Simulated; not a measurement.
# SiO2 (P4_2/mnm): mode 16 Eu against volume, fitted and tested on a withheld row

System: SiO2 (P4_2/mnm), 4 O and 2 Si in the cell. From the study “SiO2 (P4_2/mnm): zone-centre modes under pressure”.

Method: DFT LDA, scalar-relativistic, plane waves, PAW; PAW set soft_1. Settings shared by all rows: cutoff 420 eV. These are harmonic frequencies at zero temperature: anharmonic shifts, linewidths and thermal expansion are left out. The PAW files were made for PBE; the program adapts parts of them to the functional of the run, but their partial waves stay those of PBE, an approximation that was not tested in this session. Only the zone centre was solved, so an instability at another wavevector cannot show here.

Without the LO-TO term; each mode is tracked from rest by its pattern, and modes that stay within 0.3 cm⁻¹ of each other stand once; the 10 lowest of 11 levels; shape and atoms are relaxed in each cell where symmetry leaves them free.

Computed values, one withheld:

```csv
volume (Å³/atom),mode 16 Eu (cm⁻¹)
6.8915,936.4
7.0447,906.8
7.1978,880.9
7.351,858.5
7.5041,839.2
7.5807,?
7.6573,822.9
7.8104,809.0
7.9636,797.5
8.1167,788.2
```

Q: Choose a law, fit it, and give the withheld mode 16 Eu (volume = 7.5807 Å³/atom).

**Law.** A mode obeys ln ω = const − γ ln V where its Grüneisen parameter γ is constant; over this range γ drifts, so a cubic in u = ln(V/7.5807) is fitted. In symbols, ln ω = c0 + c1 u + c2 u² + c3 u³, with mode 16 Eu in cm⁻¹.

**Fit.** Least squares on 9 rows gives c0 = 6.72226, c1 = -0.97819, c2 = 3.0138 and c3 = 0.97529.

```csv
volume (Å³/atom),ln ω,computed,fit,computed − fit
6.8915,6.8420,936.4,936.39,0.01
7.0447,6.8099,906.8,906.70,0.10
7.1978,6.7809,880.9,880.88,0.02
7.351,6.7552,858.5,858.50,0.00
7.5041,6.7324,839.2,839.25,-0.05
7.6573,6.7128,822.9,822.81,0.09
7.8104,6.6958,809.0,808.98,0.02
7.9636,6.6815,797.5,797.51,-0.01
8.1167,6.6698,788.2,788.25,-0.05
```

At u = 0 the slope gives γ = −c1 = 0.978, and γ changes by −2 c2 = -6.03 per unit of ln V.

**Prediction.** At volume = 7.5807 Å³/atom, the fit gives ln ω = 6.7223, so the law predicts 830.69 cm⁻¹. The computed value is 830.7 cm⁻¹, within one unit of its last digit of the prediction. The row lies between fitted rows, so this is an interpolation.

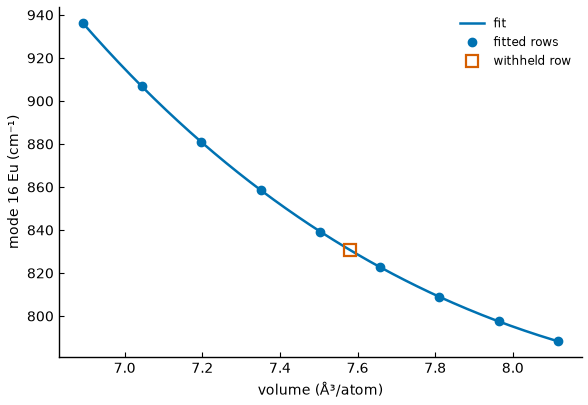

The rows, the fitted law and the withheld row.

Wall times in the study that this comes from, which may hold more runs than are used here (LDA, SiO2, 6 atoms, cutoff 420 eV), all on 4 threads of Intel Xeon 6975P-C (Granite Rapids), shared host:

| run | k-mesh | runs | wall time |
| --- | --- | --- | --- |
| cell relaxation | 6×6×8 | 2 | 2.2 to 2.4 s each |
| cell relaxation | 8×8×8 | 10 | 2.4 to 4.7 s each |
| DFPT phonons and Raman tensors | 8×8×8 | 1 | 57 s |
| DFPT phonons | 8×8×8 | 9 | 21 to 28 s each |

[Logs are printed without paths, hosts, clocks, repeated set-up lines and the standing remarks that a program may print on its own settings, such as how far it seeks lower states.]

[Hosts, paths, dates, database ids (printed as entryN), source tags and the programs' standing remarks are cut or masked in the printed files.]
